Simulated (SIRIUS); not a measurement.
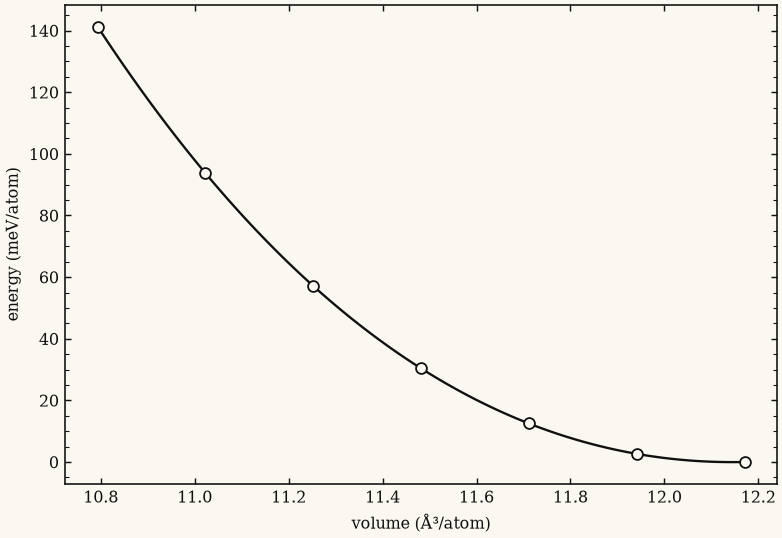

The plot gives the computed energy against volume for HfN, space group Fm-3m (No. 225).

The given structure:
```
CELL_PARAMETERS angstrom
0.00000 2.25600 2.25600
2.25600 0.00000 2.25600
2.25600 2.25600 0.00000
ATOMIC_POSITIONS crystal
Hf 0.00000 0.00000 0.00000
N 0.50000 0.50000 0.50000
```

Method: all-electron LAPW DFT, no spin polarisation; energies at scaled volumes of the given cell, shape and fractions fixed, counted from the fit's minimum, third-order Birch-Murnaghan fit (SIRIUS 7.12.0). Level: BLYP.

```
         setting                                                              value
          k mesh                                                           10×10×10
     occupations                                                        Fermi–Dirac
  smearing width                                                            0.05 eV
      potentials                                               all electron FP LAPW
program settings  basis apw+lo standard, gk cutoff 4.55 1/bohr, pw cutoff 24 1/bohr
```

Q: Give the fitted equation-of-state parameters.

A: A third-order Birch–Murnaghan fit gives V0 = 12.14 Å³/atom, B0 = 243 GPa and B′ = 4.4.

Keep in mind: the fit and the printed pressures don't fully agree, or the minimum lies near the end of the range.

Time and hardware: a run of the BLYP equation of state behind this (2 atoms in its input) took 13 min (wall time) on one thread of Arm Neoverse V2. The host was shared with other jobs.
